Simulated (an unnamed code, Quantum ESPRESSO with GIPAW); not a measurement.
**How far relaxation moves the shieldings of BaO2**

Aim: relax the atoms of BaO2 and see how far that moves its NMR shieldings.

The geometry is computed with Quantum ESPRESSO with GIPAW 8.0dev (patched build); DFT, PBEsol, plane-wave PAW (pslibrary 1.0.0 recipes), relaxation.

### Step 1. The starting structure

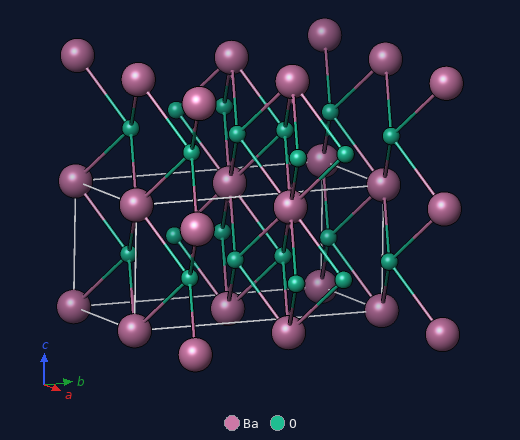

The cell as given, slightly off an axis (barium pink, oxygen teal). 2×1×2 cells are drawn. This picture shows the conventional cell, with its axes. Some periodic images of atoms are drawn too.

### Step 2. A first single point

This run solves the electrons self-consistently at fixed geometry.

File input.yaml:

```yaml
crystal:
  lattice:
    - [1.9377, -3.960469, 0.0]
    - [1.9377, 3.960469, 0.0]
    - [0.0, 0.0, 3.66374]
  atoms:
    - { symbol: Ba, position: [0.0, 0.0, 0.0] }
    - { symbol: O, position: [0.596147, 0.403853, 0.5] }
    - { symbol: O, position: [0.403853, 0.596147, 0.5] }
kpoints:
  mp_grid: { grid: [5, 5, 5] }
scf:
  occupations: { method: fermi_dirac, width: 0.02 }
hamiltonian:
  xc: pbesol
output:
  forces: true
  stress: true
  efg: { quadrupole_moments_barn: { Ba: 0.236, O: -0.02558 } }
```

Started as:

```bash
dft run input.yaml --threads 2 --pin off --max-ram 4096MiB --backend cpu --events-out ev --progress --plain --runs-dir out
```

Numbers of over 12 decimals in the logs are rounded to 6 here.

The program printed:

```text
Ba: output.efg is read without spin–orbit coupling, which moves field gradients at and beside such atoms by some per cent and up to a factor of two; PAW files take it under magnetization.noncollinear and magnetization.spin_orbit
Engine: dft, aarch64-unknown-linux-gnu
Pseudopotentials: kind: paw
Pseudopotential: Ba, paw, valence charge 10, recommended cutoff 420 eV (normal), Ba.paw
Pseudopotential: O, paw, valence charge 6, recommended cutoff 420 eV (normal), O.paw
Functional definition: PBEsol
  exchange = pbesol_x
  correlation = pbesol_c
Crystal: 3 atoms, lattice volume = 56.233 Å³
Basis set: ecut = 420 eV, 1115 PW (Γ), exchange–correlation on 60×60×50 points (8 copies of the dense FFT grid, shifted against one another)
Bands: 15, of which v1, the nominal top of the filled ones, is band 11 counted from 1 (10 counted from 0)
Symmetry: 8 space group operations
Space group: Cmmm (ITA 65), of the structure as read, at distance tolerance 3.8e-5 Å
k-points: 27 of 125
Non-local potential: Ba, projectors of the file, l = 0: 3, l = 1: 2, l = 2: 2, l = 3: 2
Non-local potential: O, projectors of the file, l = 0: 2, l = 1: 2, l = 2: 1
PAW form: soft (Blöchl's): semilocal exchange-correlation on the pseudo side does not see the compensation charge
PAW frozen core: Ba, regenerated for the run's functional, and the local potential with it (the file was generated under x = pbe(κ = 0.804, μ = 0.219515), c = pbe(β = 0.066725))
PAW frozen core: O, regenerated for the run's functional, and the local potential with it (the file was generated under x = pbe(κ = 0.804, μ = 0.219515), c = pbe(β = 0.066725))
PAW one-centre angular grid: Ba, 194 points (default); XC on 64 Gauss nodes
PAW one-centre angular grid: O, 110 points (default); XC on 64 Gauss nodes
Initial density: superposition of atomic densities (neutral atoms: chi_scale 0, normalization atom), corrected by the library's trained network
Initial wavefunctions: pseudopotential atomic-orbital guess
Functional: x = pbesol(κ = 0.804, μ = 0.123457), c = pbesol(β = 0.046)
SCF iter   1: F=—  HF=-6984.672890 eV  |F-HF|=—  |Δ(HF+E_count)|=         —  Δρ=1.37e-2  dr2=8.23e-2  ethr=1.77e-3  ⟨swp⟩=8.5  Hψ=3027  notcnv=0
preconditioner: auto → none  [insulator: Δε(μ)=2.154 eV  Ē_g=13.160 eV  σ=0.020 eV  W_gap=1.00  n_scr=8 (ndim 8)  ℏωp=22.1 eV  f_vac=0.026  D(μ)=0.00/eV (n_scr^D=0)  ε∞_Penn≈3.8]
SCF iter   2: F=—  HF=-6984.659429 eV  |F-HF|=—  |Δ(HF+E_count)|=   1.35e-2  Δρ=7.50e-3  dr2=3.05e-2  ethr=3.74e-4  ⟨swp⟩=2.8  Hψ=1060  notcnv=0
SCF iter   3: F=—  HF=-6984.651254 eV  |F-HF|=—  |Δ(HF+E_count)|=   8.18e-3  Δρ=1.40e-3  dr2=5.19e-4  ethr=1.39e-4  ⟨swp⟩=2.7  Hψ=683  notcnv=0
SCF iter   4: F=—  HF=-6984.651441 eV  |F-HF|=—  |Δ(HF+E_count)|=   1.87e-4  Δρ=2.93e-4  dr2=1.71e-5  ethr=2.36e-6  ⟨swp⟩=2.8  Hψ=683  notcnv=0
SCF iter   5: F=—  HF=-6984.651493 eV  |F-HF|=—  |Δ(HF+E_count)|=   5.21e-5  Δρ=2.93e-5  dr2=3.83e-7  ethr=7.77e-8  ⟨swp⟩=2.2  Hψ=587  notcnv=0
SCF iter   6: F=-6984.651493 eV  HF=-6984.651493 eV  |F-HF|=1.31e-8  |Δ(HF+E_count)|=   2.11e-7  Δρ=5.98e-6  dr2=7.36e-9  ethr=4.55e-10  ⟨swp⟩=4.6  Hψ=1421  notcnv=0
SCF 1 converged in 6 iterations: F = -6984.651493 eV  dr2 = 7.36e-9
[...]
SCF converged after 6 iterations
Free energy (F): -6984.651493 eV
Harris-Foulkes:  -6984.651493 eV  (|F-HF|=1.31e-8)
Internal energy: -6984.651493 eV  (E = F + TS)
E sigma→0 (E₀):  -6984.651493 eV
Fermi energy:    8.233950 eV
--- Per-component energies (eV) ---
  E_band       = -60.823871
  E_kinetic    = 513.928556
  E_local      = -1093.207000  (includes V_loc(G=0)·N_el)
  E_nonlocal   = 154.881819
  E_hartree    = 395.973186
  E_xc         = -312.502785
  E_vxc        = -322.385495  (∫ρ·V_xc dr)
  E_paw        = -5443.180318  (= ΣΔE_a)
  E_vpaw       = -105.993625  (= ΣTr[D̂ρ^β])
  E_aug_tail   = 0.004684  (compensation charges beyond the density's cutoff)
  E_ewald      = -1200.771643
  E_core_change = 0.222009  (= ΣΔE_core)
  E_smearing   = -0.000000  (= −TS)
  E_closure    = 0.000000  (closes the sum)
  Σ components = -6984.651493   (vs F -6984.651493, Δ=0.00e0)
--- Forces (eV/Å), atoms counted from 1 ---
  atom   1  Ba     0.00000000     0.00000000     0.00000000
  atom   2  O      0.00000000     0.62672972     0.00000000
  atom   3  O      0.00000000    -0.62672972     0.00000000
  max |Σ_I F_I| component: 7.89e-31 eV/Å
--- Stress (GPa, compression-positive) ---
       -5.808098       0.000000       0.000000
        0.000000      -4.266964       0.000000
        0.000000       0.000000      -5.505450
  P = ⅓ Tr σ = -5.1935 GPa (-51.935 kbar)
--- PAW observables at the nuclei: V_zz in 10²¹ V/m², potentials from the cell's mean, atoms counted from 1 ---
  atom   1  Ba V_zz =   +12.410567   η = 0.5990   by run symmetry: allowed   C_q = +70.8203 MHz
            electrostatic potential = -9623.071806 V   contact ρ = none
  atom   2  O  V_zz =   +27.585958   η = 0.0208   by run symmetry: allowed   C_q = -17.0625 MHz
            electrostatic potential = -622.823097 V   contact ρ = none
  atom   3  O  V_zz =   +27.585958   η = 0.0208   by run symmetry: allowed   C_q = -17.0625 MHz
            electrostatic potential = -622.823097 V   contact ρ = none
```

Wall time 3.3 s (2 threads of Arm Neoverse N1, shared host); peak memory 0.36 GiB; 4.5 s of CPU time.

| Item | Value |
| --- | --- |
| free energy | -6984.6515 eV |
| Fermi energy | 8.234 eV |
| gap by band count | 2.420 eV |
| electrons | 22 |
| symmetry operations | 8 |
| pressure | -5.194 GPa |

Forces of up to 0.63 eV/Å remain, so this geometry is not at rest at this level. At -5.2 GPa the cell is away from the equilibrium volume of this level: left free, it would shrink.

(Part 1 of 2 ends here.)

[Banner, clock, file and message-heading lines were taken out of the pw.x and gipaw.x logs.]

[Logs are printed without paths, hosts, clocks, repeated set-up lines and the standing remarks that a program may print on its own settings, such as how far it seeks lower states.]

[Hosts, paths, dates, database ids (printed as entryN), source tags and the programs' standing remarks are cut or masked in the printed files.]
